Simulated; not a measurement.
# NiO: electron bands by spin

NiO, cubic, space group Fm3̄m (No. 225); a = 4.268 Å. Computed with PBE+U (a plane-wave cutoff of 420 eV and 12 × 12 × 12 k-points). The cell of 2 atoms carries a moment of 2.00 μB. Zero is the Fermi level, the same for both spins.

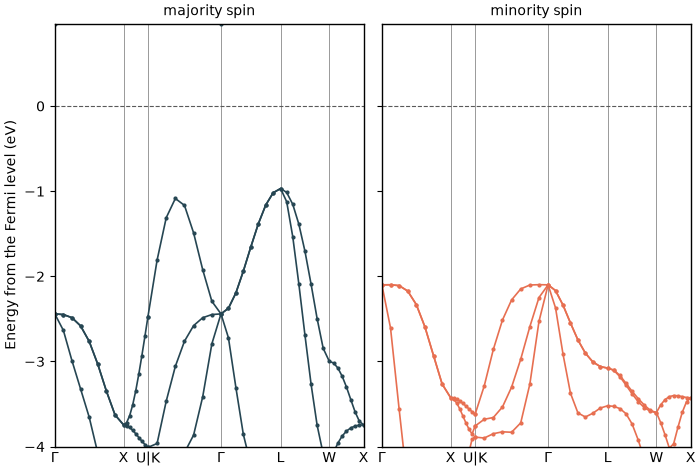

The majority spin has a gap of 1.94 eV at the Fermi level on these lines, from −0.97 to 0.97 eV. The minority spin has a gap of 3.42 eV at the Fermi level on these lines, from −2.10 to 1.33 eV. The bands are those of this one magnetic state; whether another order of the moments lies lower isn't tested here.

Measured cost of the runs behind these results (PBE+U, spin-polarised, NiO, 2 atoms, k-mesh 12×12×12, cutoff 420 eV), all on 4 threads of AMD EPYC 7R43 (Zen 3), shared host:

| run | dense mesh | wall time |
| --- | --- | --- |
| SCF | – | 3.1 s |
| SCF, dense-mesh levels and bands, from a saved state | 22×22×22 | 4.9 s |
